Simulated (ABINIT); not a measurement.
Phonon calculation of MnCo (part 1 of 3)

The run: phonon calculation of MnCo (Pm-3m, 2 atoms in the cell). Method and program: Kohn-Sham DFT of a periodic cell, PBEsol, PseudoDojo NC SR PBEsol v0.4 stringent, spin-polarised (ABINIT 10.8.3).

The structure derives from a Materials Project entry.

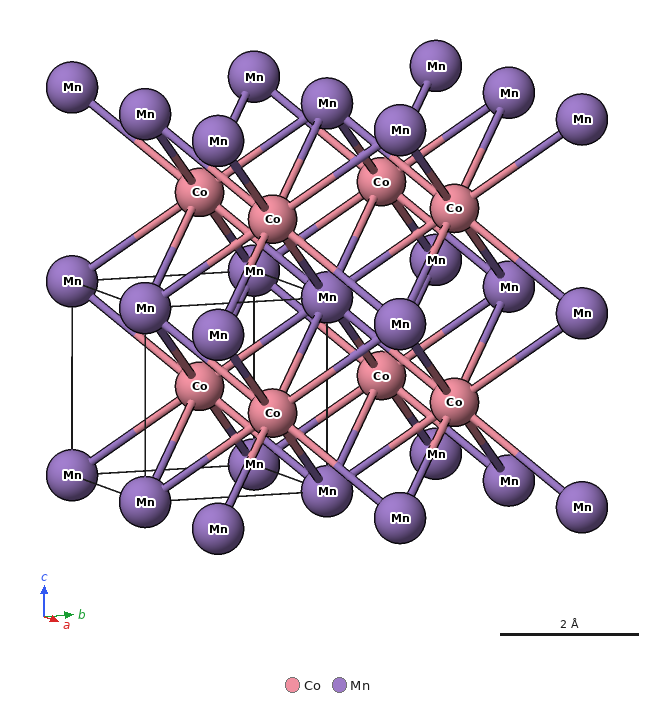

*The structure (ball-and-stick view of the cell of the calculation, repeated 2 × 2 × 2, seen slightly off an axis).*

Near neighbours in the crystal (not all of them lie inside the picture): Co has 8 Mn at 2.47 Å; Mn has 8 Co at 2.47 Å.

Input:
```
# Datasets
ndtset 2

# Pseudopotentials
pp_dirpath "./"
pseudos "Co.upf, Mn.upf"

# Structure
acell 3*1.0 Angstrom
rprim
     2.8536000000     0.0000000000     0.0000000000
     0.0000000000     2.8536000000     0.0000000000
     0.0000000000     0.0000000000     2.8536000000
ntypat 2
znucl 27 25
natom 2
typat 1 2
xred
            1/2            1/2            1/2
            0.0            0.0            0.0

# Plane-wave basis
ecut 61.0

# k points
ngkpt 8 8 8
nshiftk 1
shiftk 0.0 0.0 0.0

# Exchange and correlation
ixc -116133

# Bands and occupations
nband 26
occopt 3
tsmear 0.1 eV

# Spin
nsppol 2
spinat
     0.0000000000     0.0000000000     2.0000000000
     0.0000000000     0.0000000000     4.0000000000

# SCF cycle
nstep 80

# Output
prteig 0
prtebands 0
prtwf 0
prtden 0
prtpot 0

# Dataset 1: ground state
kptopt1 1
tolvrs1 1.0e-15
prtwf1 1
tolwfr1 1.0e-14
nbdbuf1 4
nline1 6

# Dataset 2: response at q = 0 to atomic displacements
rfphon2 1
rfatpol2 1 2
rfdir2 1 1 1
getwfk2 1
kptopt2 2
nqpt2 1
qpt2 0.0 0.0 0.0
tolvrs2 1.0e-8
```

File mrgddb.in:
```
merged_DDB
MnCo
2
runo_DS1_DDB
runo_DS2_DDB
```

File anaddb.abi:
```
ddb_filepath "merged_DDB"
output_file "anaddb.abo"
outdata_prefix "ana"
asr 1
chneut 0
dipdip 0
dieflag 0
enunit 0
eivec 1
nph1l 1
qph1l 0.0 0.0 0.0 1.0
```

Launched with:
```bash
mpirun --bind-to none -np 4 abinit run.abi > log 2>&1
mrgddb < mrgddb.in > mrgddb.log 2>&1
anaddb anaddb.abi > anaddb.log 2>&1
```

What the program printed:
```
.Version 10.8.3 of ABINIT
 DATASET    1 : space group Pm -3 m (#221); Bravais cP (primitive cubic)
================================================================================
 Values of the parameters that define the memory need for DATASET  1.
     intxc =       0    ionmov =       0      iscf =       7    lmnmax =       6
     lnmax =       6     mgfft =      40  mpssoang =       3    mqgrid =    3001
     natom =       2  nloc_mem =       1    nspden =       2   nspinor =       1
    nsppol =       2      nsym =      48    n1xccc =    2501    ntypat =       2
    occopt =       3   xclevel =       2
       mpw =        3608          nfft =       64000          nkpt =          35
================================================================================
================================================================================

 DATASET    2 : space group Pm -3 m (#221); Bravais cP (primitive cubic)
================================================================================
 Values of the parameters that define the memory need for DATASET  2 (RF).
     intxc =       0      iscf =       7    lmnmax =       6     lnmax =       6
     mgfft =      40  mpssoang =       3    mqgrid =    3001     natom =       2
  nloc_mem =       1    nspden =       2   nspinor =       1    nsppol =       2
      nsym =      48    n1xccc =    2501    ntypat =       2    occopt =       3
   xclevel =       2
      nfft =       64000          nkpt =         260
================================================================================
================================================================================

--------------------------------------------------------------------------------
------------- Echo of variables that govern the present computation ------------
--------------------------------------------------------------------------------
 -outvars: echo values of preprocessed input variables --------
            acell      1.8897261259E+00  1.8897261259E+00  1.8897261259E+00 Bohr
              amu      5.89332000E+01  5.49380500E+01
             ecut      6.10000000E+01 Hartree
           getwfk1          0
           getwfk2          1
                       outvar_i_n : Printing only first  50 k-points.
              ixc     -116133
           jdtset        1    2
                       outvar_i_n : Printing only first  50 k-points.
           kptopt1          1
           kptopt2          2
         kptrlatt        8    0    0      0    8    0      0    0    8
          kptrlen      4.31401798E+01
            natom           2
            nband1         26
            nband2         26
           nbdbuf1          4
           nbdbuf2          2
           ndtset           2
            ngfft          40      40      40
             nkpt1         35
             nkpt2        260
            nline1          6
            nline2          4
             nqpt1          0
             nqpt2          1
           nspden           2
           nsppol           2
            nstep          80
             nsym          48
           ntypat           2
                       prtocc : prtvol=0, do not print more k-points.
                       1.000000  1.000000  1.000000  1.000000  1.000000  1.000000
                       1.000000  1.000000  1.000000  1.000000  1.000000  1.000000
                       1.000000  1.000000  1.000000  1.000000  0.000000  0.000000
                       0.000000  0.000000  0.000000  0.000000  0.000000  0.000000
                       0.000000  0.000000
                       1.000000  1.000000  1.000000  1.000000  1.000000  1.000000
                       1.000000  1.000000  1.000000  1.000000  1.000000  1.000000
                       1.000000  1.000000  1.000000  1.000000  0.000000  0.000000
                       0.000000  0.000000  0.000000  0.000000  0.000000  0.000000
                       0.000000  0.000000
                       1.000000  1.000000  1.000000  1.000000  1.000000  1.000000
                       1.000000  1.000000  1.000000  1.000000  1.000000  1.000000
                       1.000000  1.000000  1.000000  1.000000  0.000000  0.000000
                       0.000000  0.000000  0.000000  0.000000  0.000000  0.000000
                       0.000000  0.000000
                       1.000000  1.000000  1.000000  1.000000  1.000000  1.000000
                       1.000000  1.000000  1.000000  1.000000  1.000000  1.000000
                       1.000000  1.000000  1.000000  1.000000  0.000000  0.000000
                       0.000000  0.000000  0.000000  0.000000  0.000000  0.000000
                       0.000000  0.000000
                       1.000000  1.000000  1.000000  1.000000  1.000000  1.000000
                       1.000000  1.000000  1.000000  1.000000  1.000000  1.000000
                       1.000000  1.000000  1.000000  1.000000  0.000000  0.000000
                       0.000000  0.000000  0.000000  0.000000  0.000000  0.000000
                       0.000000  0.000000
                       1.000000  1.000000  1.000000  1.000000  1.000000  1.000000
                       1.000000  1.000000  1.000000  1.000000  1.000000  1.000000
                       1.000000  1.000000  1.000000  1.000000  0.000000  0.000000
                       0.000000  0.000000  0.000000  0.000000  0.000000  0.000000
                       0.000000  0.000000
                       1.000000  1.000000  1.000000  1.000000  1.000000  1.000000
                       1.000000  1.000000  1.000000  1.000000  1.000000  1.000000
                       1.000000  1.000000  1.000000  1.000000  0.000000  0.000000
                       0.000000  0.000000  0.000000  0.000000  0.000000  0.000000
                       0.000000  0.000000
                       1.000000  1.000000  1.000000  1.000000  1.000000  1.000000
                       1.000000  1.000000  1.000000  1.000000  1.000000  1.000000
                       1.000000  1.000000  1.000000  1.000000  0.000000  0.000000
                       0.000000  0.000000  0.000000  0.000000  0.000000  0.000000
                       0.000000  0.000000
                       1.000000  1.000000  1.000000  1.000000  1.000000  1.000000
                       1.000000  1.000000  1.000000  1.000000  1.000000  1.000000
                       1.000000  1.000000  1.000000  1.000000  0.000000  0.000000
                       0.000000  0.000000  0.000000  0.000000  0.000000  0.000000
                       0.000000  0.000000
                       1.000000  1.000000  1.000000  1.000000  1.000000  1.000000
                       1.000000  1.000000  1.000000  1.000000  1.000000  1.000000
                       1.000000  1.000000  1.000000  1.000000  0.000000  0.000000
                       0.000000  0.000000  0.000000  0.000000  0.000000  0.000000
                       0.000000  0.000000
                       1.000000  1.000000  1.000000  1.000000  1.000000  1.000000
                       1.000000  1.000000  1.000000  1.000000  1.000000  1.000000
                       1.000000  1.000000  1.000000  1.000000  0.000000  0.000000
                       0.000000  0.000000  0.000000  0.000000  0.000000  0.000000
                       0.000000  0.000000
                       1.000000  1.000000  1.000000  1.000000  1.000000  1.000000
                       1.000000  1.000000  1.000000  1.000000  1.000000  1.000000
                       1.000000  1.000000  1.000000  1.000000  0.000000  0.000000
                       0.000000  0.000000  0.000000  0.000000  0.000000  0.000000
                       0.000000  0.000000
                       1.000000  1.000000  1.000000  1.000000  1.000000  1.000000
                       1.000000  1.000000  1.000000  1.000000  1.000000  1.000000
                       1.000000  1.000000  1.000000  1.000000  0.000000  0.000000
                       0.000000  0.000000  0.000000  0.000000  0.000000  0.000000
                       0.000000  0.000000
                       1.000000  1.000000  1.000000  1.000000  1.000000  1.000000
                       1.000000  1.000000  1.000000  1.000000  1.000000  1.000000
                       1.000000  1.000000  1.000000  1.000000  0.000000  0.000000
                       0.000000  0.000000  0.000000  0.000000  0.000000  0.000000
                       0.000000  0.000000
                       1.000000  1.000000  1.000000  1.000000  1.000000  1.000000
                       1.000000  1.000000  1.000000  1.000000  1.000000  1.000000
                       1.000000  1.000000  1.000000  1.000000  0.000000  0.000000
                       0.000000  0.000000  0.000000  0.000000  0.000000  0.000000
                       0.000000  0.000000
                       1.000000  1.000000  1.000000  1.000000  1.000000  1.000000
                       1.000000  1.000000  1.000000  1.000000  1.000000  1.000000
                       1.000000  1.000000  1.000000  1.000000  0.000000  0.000000
                       0.000000  0.000000  0.000000  0.000000  0.000000  0.000000
                       0.000000  0.000000
                       1.000000  1.000000  1.000000  1.000000  1.000000  1.000000
                       1.000000  1.000000  1.000000  1.000000  1.000000  1.000000
                       1.000000  1.000000  1.000000  1.000000  0.000000  0.000000
                       0.000000  0.000000  0.000000  0.000000  0.000000  0.000000
                       0.000000  0.000000
                       1.000000  1.000000  1.000000  1.000000  1.000000  1.000000
                       1.000000  1.000000  1.000000  1.000000  1.000000  1.000000
                       1.000000  1.000000  1.000000  1.000000  0.000000  0.000000
                       0.000000  0.000000  0.000000  0.000000  0.000000  0.000000
                       0.000000  0.000000
                       1.000000  1.000000  1.000000  1.000000  1.000000  1.000000
                       1.000000  1.000000  1.000000  1.000000  1.000000  1.000000
                       1.000000  1.000000  1.000000  1.000000  0.000000  0.000000
                       0.000000  0.000000  0.000000  0.000000  0.000000  0.000000
                       0.000000  0.000000
                       1.000000  1.000000  1.000000  1.000000  1.000000  1.000000
                       1.000000  1.000000  1.000000  1.000000  1.000000  1.000000
                       1.000000  1.000000  1.000000  1.000000  0.000000  0.000000
                       0.000000  0.000000  0.000000  0.000000  0.000000  0.000000
                       0.000000  0.000000
                       1.000000  1.000000  1.000000  1.000000  1.000000  1.000000
                       1.000000  1.000000  1.000000  1.000000  1.000000  1.000000
                       1.000000  1.000000  1.000000  1.000000  0.000000  0.000000
                       0.000000  0.000000  0.000000  0.000000  0.000000  0.000000
                       0.000000  0.000000
                       1.000000  1.000000  1.000000  1.000000  1.000000  1.000000
                       1.000000  1.000000  1.000000  1.000000  1.000000  1.000000
                       1.000000  1.000000  1.000000  1.000000  0.000000  0.000000
                       0.000000  0.000000  0.000000  0.000000  0.000000  0.000000
                       0.000000  0.000000
                       1.000000  1.000000  1.000000  1.000000  1.000000  1.000000
                       1.000000  1.000000  1.000000  1.000000  1.000000  1.000000
                       1.000000  1.000000  1.000000  1.000000  0.000000  0.000000
                       0.000000  0.000000  0.000000  0.000000  0.000000  0.000000
                       0.000000  0.000000
                       1.000000  1.000000  1.000000  1.000000  1.000000  1.000000
                       1.000000  1.000000  1.000000  1.000000  1.000000  1.000000
                       1.000000  1.000000  1.000000  1.000000  0.000000  0.000000
                       0.000000  0.000000  0.000000  0.000000  0.000000  0.000000
                       0.000000  0.000000
                       1.000000  1.000000  1.000000  1.000000  1.000000  1.000000
                       1.000000  1.000000  1.000000  1.000000  1.000000  1.000000
                       1.000000  1.000000  1.000000  1.000000  0.000000  0.000000
                       0.000000  0.000000  0.000000  0.000000  0.000000  0.000000
                       0.000000  0.000000
                       1.000000  1.000000  1.000000  1.000000  1.000000  1.000000
                       1.000000  1.000000  1.000000  1.000000  1.000000  1.000000
                       1.000000  1.000000  1.000000  1.000000  0.000000  0.000000
                       0.000000  0.000000  0.000000  0.000000  0.000000  0.000000
                       0.000000  0.000000
                       1.000000  1.000000  1.000000  1.000000  1.000000  1.000000
                       1.000000  1.000000  1.000000  1.000000  1.000000  1.000000
                       1.000000  1.000000  1.000000  1.000000  0.000000  0.000000
                       0.000000  0.000000  0.000000  0.000000  0.000000  0.000000
                       0.000000  0.000000
                       1.000000  1.000000  1.000000  1.000000  1.000000  1.000000
                       1.000000  1.000000  1.000000  1.000000  1.000000  1.000000
                       1.000000  1.000000  1.000000  1.000000  0.000000  0.000000
                       0.000000  0.000000  0.000000  0.000000  0.000000  0.000000
                       0.000000  0.000000
                       1.000000  1.000000  1.000000  1.000000  1.000000  1.000000
                       1.000000  1.000000  1.000000  1.000000  1.000000  1.000000
                       1.000000  1.000000  1.000000  1.000000  0.000000  0.000000
                       0.000000  0.000000  0.000000  0.000000  0.000000  0.000000
                       0.000000  0.000000
                       1.000000  1.000000  1.000000  1.000000  1.000000  1.000000
                       1.000000  1.000000  1.000000  1.000000  1.000000  1.000000
                       1.000000  1.000000  1.000000  1.000000  0.000000  0.000000
                       0.000000  0.000000  0.000000  0.000000  0.000000  0.000000
                       0.000000  0.000000
                       1.000000  1.000000  1.000000  1.000000  1.000000  1.000000
                       1.000000  1.000000  1.000000  1.000000  1.000000  1.000000
                       1.000000  1.000000  1.000000  1.000000  0.000000  0.000000
                       0.000000  0.000000  0.000000  0.000000  0.000000  0.000000
                       0.000000  0.000000
                       1.000000  1.000000  1.000000  1.000000  1.000000  1.000000
                       1.000000  1.000000  1.000000  1.000000  1.000000  1.000000
                       1.000000  1.000000  1.000000  1.000000  0.000000  0.000000
                       0.000000  0.000000  0.000000  0.000000  0.000000  0.000000
                       0.000000  0.000000
                       1.000000  1.000000  1.000000  1.000000  1.000000  1.000000
                       1.000000  1.000000  1.000000  1.000000  1.000000  1.000000
                       1.000000  1.000000  1.000000  1.000000  0.000000  0.000000
                       0.000000  0.000000  0.000000  0.000000  0.000000  0.000000
                       0.000000  0.000000
                       1.000000  1.000000  1.000000  1.000000  1.000000  1.000000
                       1.000000  1.000000  1.000000  1.000000  1.000000  1.000000
                       1.000000  1.000000  1.000000  1.000000  0.000000  0.000000
                       0.000000  0.000000  0.000000  0.000000  0.000000  0.000000
                       0.000000  0.000000
```
